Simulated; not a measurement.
# Cost against accuracy in the optics of Bi2Se3 (Paraguanajuatite)

How far do the settings move the optical read-outs of Bi2Se3 (Paraguanajuatite)?

Program: an electronic-structure code. Level of theory: DFT, PBE, plane-wave PAW, default files, scalar-relativistic, independent-particle optical response without local fields. Results are calculated unless marked as measured.

### 1. The starting structure

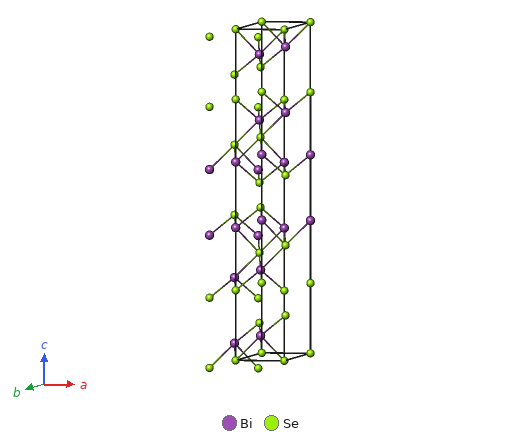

The cell as given, from a free direction (bismuth purple, selenium green). 1×2×1 cells are drawn. This picture shows the conventional cell, with its axes. Bonds to atoms that aren't drawn are left out. Some periodic images of atoms are drawn too.

### 2. Spectrum

With the density converged, the vertical transitions are summed over the zone.

input.yaml reads:

```yaml
crystal:
  lattice:
    - [2.0715, 1.1959810826, 9.5453333333]
    - [-2.0715, 1.1959810826, 9.5453333333]
    - [0.0, -2.3919621653, 9.5453333333]
  atoms:
    - { symbol: Bi, position: [0.5992, 0.5992, 0.5992] }
    - { symbol: Bi, position: [0.4008, 0.4008, 0.4008] }
    - { symbol: Se, position: [0.7883, 0.7883, 0.7883] }
    - { symbol: Se, position: [0.2117, 0.2117, 0.2117] }
    - { symbol: Se, position: [0.0, 0.0, 0.0] }
kpoints:
  mp_grid: { grid: [6, 6, 6] }
scf:
  occupations: { method: gaussian, width: 0.02 }
hamiltonian:
  xc: pbe
  pseudopotentials: { kind: paw }
output:
  optics:
    e_range: [0, 20]
    de: 0.05
    sigma: 0.1
    nscf_kmesh: { grid: [6, 6, 6] }
    bands: { spectra_wanted_up_to: 20 }
```

On the command line:

```
dft run input.yaml --threads 4 --pin off --max-ram 8192MiB --backend cpu --events-out ev --progress --plain --runs-dir out
```

Numbers of over 12 decimals in the logs are rounded to 6 here.

What it wrote:

```text
[...]
Crystal: 5 atoms, lattice volume = 141.890 Å³
Basis set: ecut = 420 eV, 2743 PW (Γ), FFT grids on a1−a3, a2−a3, a3
Bands: 47, of which v1, the nominal top of the filled ones, is band 39 counted from 1 (38 counted from 0)
[...]
Space group: R-3m (ITA 166), of the structure as read, at distance tolerance 5.2e-5 Å
k-points: 32 of 216
[...]
preconditioner: auto → Resta (q_TF=auto, 2.469 Å⁻¹)  ε∞=4.1  [insulator: Δε(μ)=0.207 eV  Ē_g=9.371 eV  σ=0.020 eV  W_gap=1.00  n_scr=36 (ndim 8)  ℏωp=16.5 eV  f_vac=0.033  D(μ)=0.00/eV (n_scr^D=0)  ε∞_Penn≈4.1]
[...]
SCF 1 converged in 11 iterations: F = -41202.214693 eV  dr2 = 1.94e-12
[...]
SCF converged after 11 iterations
Free energy (F): -41202.214693 eV
[...]
Fermi energy:    9.187604 eV
[...]
(head of the table of spectra)
# eps_inf(xx yy zz) = 24.259127 24.259127 22.564182
# eps_inf_bands = all
# eps_inf_summed_bands(xx yy zz) = 24.207509 24.207509 22.512536
# eps_inf_completed(xx yy zz) = 24.259127 24.259127 22.564182
# k_sum = mesh_cells
# eps2_relative_error = 0.0030
# eps_inf_relative_error = 0.0037
# f_sum_n_eff(xx yy zz) = 46.780581 46.780581 46.757255 of n_electrons = 78.000000
# f_sum_n_eff_momentum_only(xx yy zz) = 32.209258 32.209258 32.227854
# n_bands = 108
# n_bands_set_by = photon_energy
# valid_up_to_ev = 28.973137
# evaluated_top_ev = 78.650000
# all_electron_strengths = true
# band_completion = completed
# lanczos_steps = 7
# wanted_up_to_ev = 20.000000
# change_inside_cells = 0.0014 (estimated)
```

Run time: 4.3 min. Hardware: 4 threads of Arm Neoverse V1, shared host; peak memory 2 GiB.

Read-outs, printed or worked out from the files:

| Quantity | Value |
| --- | --- |
| electronic dielectric constant ε∞, mean over x, y and z (by symmetry where fewer were run) | 23.69 |
| absorption onset, first axis (α over 10⁴ cm⁻¹, or the direct gap if that lies higher) | 0.6750 eV |
| main peak of Im epsilon, first axis | 2.224 eV |
| centre of weight of the strongest loss peak in the window | 17.55 eV |
| photocurrent from vertical transitions in a film 500 nm thick on a perfect mirror (two passes), AM1.5G, no front reflection, all carriers collected | 61.35 mA/cm² |
| least direct gap on the mesh | 0.2205 eV |
| bands summed | 108 |
| spectra valid up to | 28.97 eV |
| program's estimate of the k-sum error in Im epsilon | 0.3 % |
| electrons in the f-sum | 46.78 |

The Im ε has structure finer than the step of the table below, so its rows give means over 1 eV, whole bins alone (the curve runs from 0 to 20 eV). Peaks (eV: height): E ∥ x or y 2.2: 53.7; E ∥ z 2.5: 51.6.

Im ε against photon energy; means over each step:

```
photon energy (eV)  E ∥ x or y  E ∥ z
                 1        3.79   4.31
                 2        37.9   24.5
                 3        25.6   34.8
                 4        7.86   9.69
                 5        3.61   2.79
                 6        2.89   1.14
                 7        3.38   2.19
                 8        4.73   4.97
                 9        2.80   3.67
                10        1.92   2.25
                11        1.47   1.61
                12        1.40   1.37
                13       0.965   1.03
                14       0.752  0.766
                15       0.649  0.723
                16       0.503  0.489
                17       0.447  0.346
                18       0.268  0.243
                19       0.238  0.238
```

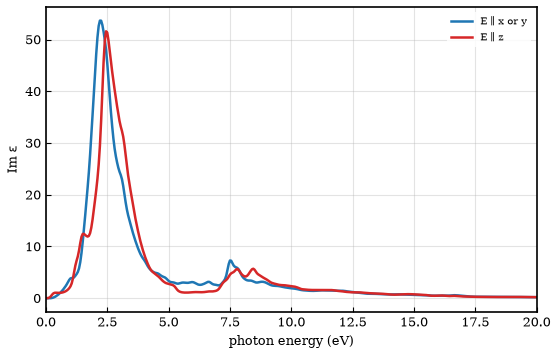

Im ε, plotted against photon energy.

### 3. Functional LDA

The cell stays as it is, so only the potential changes with the functional.

This step: DFT, LDA, plane-wave PAW, default files, scalar-relativistic, independent-particle optical response without local fields.

input.yaml, as its differences from that of step 2:

```diff
@@ -16,3 +16,3 @@
 hamiltonian:
-  xc: pbe
+  xc: lda
   pseudopotentials: { kind: paw }
```

What it wrote:

```text
[...]
Crystal: 5 atoms, lattice volume = 141.890 Å³
Basis set: ecut = 420 eV, 2743 PW (Γ), FFT grids on a1−a3, a2−a3, a3
Bands: 47, of which v1, the nominal top of the filled ones, is band 39 counted from 1 (38 counted from 0)
[...]
k-points: 32 of 216
[...]
SCF 1 converged in 11 iterations: F = -40323.294396 eV  dr2 = 8.89e-12
[...]
SCF converged after 11 iterations
Free energy (F): -40323.294396 eV
[...]
Fermi energy:    8.794432 eV
[...]
(head of the table of spectra)
# eps_inf(xx yy zz) = 27.301756 27.301756 26.030073
# eps_inf_bands = all
# eps_inf_summed_bands(xx yy zz) = 27.249909 27.249909 25.978195
# eps_inf_completed(xx yy zz) = 27.301756 27.301756 26.030073
# k_sum = mesh_cells
# eps2_relative_error = 0.0031
# eps_inf_relative_error = 0.0037
# f_sum_n_eff(xx yy zz) = 46.783884 46.783884 46.757191 of n_electrons = 78.000000
# f_sum_n_eff_momentum_only(xx yy zz) = 32.216735 32.216735 32.235132
# n_bands = 108
# n_bands_set_by = photon_energy
# valid_up_to_ev = 28.928818
# evaluated_top_ev = 78.850000
# all_electron_strengths = true
# band_completion = completed
# lanczos_steps = 7
# wanted_up_to_ev = 20.000000
# change_inside_cells = 0.0015 (estimated)
```

Elapsed: 4.4 min, on 4 threads; peak memory 2 GiB; 17 min of CPU time.

This step gave:

- electronic dielectric constant ε∞, mean over x, y and z (by symmetry where fewer were run): 26.88
- absorption onset, first axis (α over 10⁴ cm⁻¹, or the direct gap if that lies higher): 0.5496 eV
- main peak of Im epsilon, first axis: 2.114 eV
- centre of weight of the strongest loss peak in the window: 17.51 eV
- photocurrent from vertical transitions in a film 500 nm thick on a perfect mirror (two passes), AM1.5G, no front reflection, all carriers collected: 64.53 mA/cm²
- least direct gap on the mesh: 0.1009 eV
- spectra valid up to: 28.93 eV
- program's estimate of the k-sum error in Im epsilon: 0.31 %

The Im ε, E ∥ x or y has structure finer than the step of the table below, so its rows give means over 1 eV, whole bins alone (the curve runs from 0 to 20 eV). Peaks (eV: height): base run 2.2: 53.7; functional LDA 2.1: 55.9.

The runs together, line E ∥ x or y. Im ε, E ∥ x or y against photon energy; means over each step:

```
photon energy (eV)  base run  functional LDA
                 1      3.79            5.87
                 2      37.9            43.4
                 3      25.6            23.3
                 4      7.86            7.15
                 5      3.61            3.42
                 6      2.89            2.82
                 7      3.38            3.66
                 8      4.73            4.51
                 9      2.80            2.75
                10      1.92            1.86
                11      1.47            1.43
                12      1.40            1.36
                13     0.965           0.950
                14     0.752           0.743
                15     0.649           0.649
                16     0.503           0.509
                17     0.447           0.443
                18     0.268           0.263
                19     0.238           0.241
```

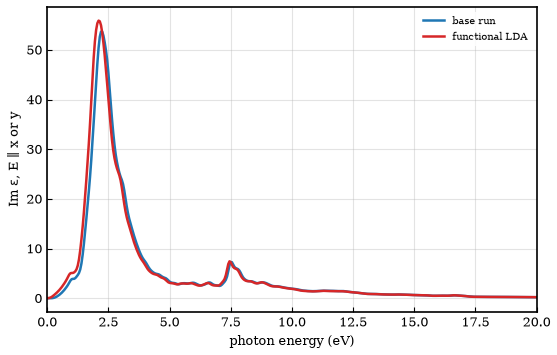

Im ε, E ∥ x or y against photon energy.

ε∞ goes from 23.7 to 26.9, the least direct gap goes from 0.221 to 0.101 eV, the onset goes from 0.675 to 0.550 eV and the main peak goes from 2.22 to 2.11 eV, at about the same cost.

### 4. Functional r2SCAN

The geometry of step 2 again, with the functional and the cutoff changed.

One rung up from the GGA: a meta-GGA.

This step: DFT, r2SCAN, plane-wave PAW, default files, scalar-relativistic, independent-particle optical response without local fields.

input.yaml, as its differences from that of step 3:

```diff
@@ -16,3 +16,3 @@
 hamiltonian:
-  xc: lda
+  xc: r2scan
   pseudopotentials: { kind: paw }
```

Total energies of two functionals don't compare. The cutoff isn't typed and follows the default for these files.

What it wrote:

```text
[...]
Crystal: 5 atoms, lattice volume = 141.890 Å³
Basis set: ecut = 500 eV, 3587 PW (Γ), FFT grids on a1−a3, a2−a3, a3, exchange–correlation on 128×128×288 points (64 copies of the dense FFT grid, shifted against one another)
Bands: 47, of which v1, the nominal top of the filled ones, is band 39 counted from 1 (38 counted from 0)
[...]
k-points: 32 of 216
[...]
SCF 1 converged in 11 iterations: F = -41258.597375 eV  dr2 = 2.61e-12
[...]
SCF converged after 11 iterations
Free energy (F): -41258.597375 eV
[...]
Fermi energy:    9.161697 eV
[...]
(head of the table of spectra)
# eps_inf(xx yy zz) = 19.591084 19.591084 18.120380
# eps_inf_bands = all
# eps_inf_summed_bands(xx yy zz) = 19.542080 19.542080 18.071353
# eps_inf_completed(xx yy zz) = 19.591084 19.591084 18.120380
# k_sum = mesh_cells
# eps2_relative_error = 0.0027
# eps_inf_relative_error = 0.0037
# f_sum_n_eff(xx yy zz) = 49.153432 49.153432 49.126964 of n_electrons = 78.000000
# f_sum_n_eff_momentum_only(xx yy zz) = 30.717003 30.717003 30.734854
# n_bands = 108
# n_bands_set_by = photon_energy
# valid_up_to_ev = 30.367129
# evaluated_top_ev = 81.050000
# all_electron_strengths = true
# band_completion = completed
# lanczos_steps = 7
# wanted_up_to_ev = 20.000000
# change_inside_cells = 0.0013 (estimated)
```

Run time: 5.1 min. Hardware: 4 threads; peak memory 2.4 GiB; 20 min of CPU time.

Numbers from this step:

| Property | Result |
| --- | --- |
| electronic dielectric constant ε∞, mean over x, y and z (by symmetry where fewer were run) | 19.10 |
| absorption onset, first axis (α over 10⁴ cm⁻¹, or the direct gap if that lies higher) | 0.9634 eV |
| main peak of Im epsilon, first axis | 2.547 eV |
| photocurrent from vertical transitions in a film 500 nm thick on a perfect mirror (two passes), AM1.5G, no front reflection, all carriers collected | 51.41 mA/cm² |
| least direct gap on the mesh | 0.4898 eV |
| spectra valid up to | 30.37 eV |
| program's estimate of the k-sum error in Im epsilon | 0.27 % |
| electrons in the f-sum | 49.15 |

The Im ε, E ∥ x or y has structure finer than the step of the table below, so its rows give means over 1 eV, whole bins alone (the curve runs from 0 to 20 eV). Peaks (eV: height): base run 2.2: 53.7; functional r2SCAN 2.5: 47.4.

The runs together, line E ∥ x or y. Table of Im ε, E ∥ x or y by photon energy; means over each step:

```
photon energy (eV)  base run  functional r2SCAN
                 1      3.79               1.36
                 2      37.9               21.7
                 3      25.6               33.0
                 4      7.86               10.8
                 5      3.61               4.33
                 6      2.89               2.82
                 7      3.38               2.61
                 8      4.73               4.47
                 9      2.80               3.19
                10      1.92               2.32
                11      1.47               1.64
                12      1.40               1.49
                13     0.965               1.26
                14     0.752              0.846
                15     0.649              0.722
                16     0.503              0.583
                17     0.447              0.504
                18     0.268              0.384
                19     0.238              0.272
```

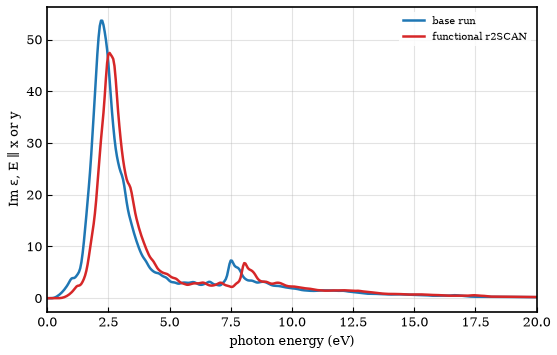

Im ε, E ∥ x or y against photon energy.

ε∞ goes from 23.7 to 19.1, the least direct gap goes from 0.221 to 0.490 eV, the onset goes from 0.675 to 0.963 eV and the main peak goes from 2.22 to 2.55 eV, at about the same cost.

[end of part 1 of 2]

[Logs are printed without paths, hosts, clocks, repeated set-up lines and the standing remarks that a program may print on its own settings, such as how far it seeks lower states.]

[Hosts, paths, dates, database ids (printed as entryN), source tags and the programs' standing remarks are cut or masked in the printed files.]
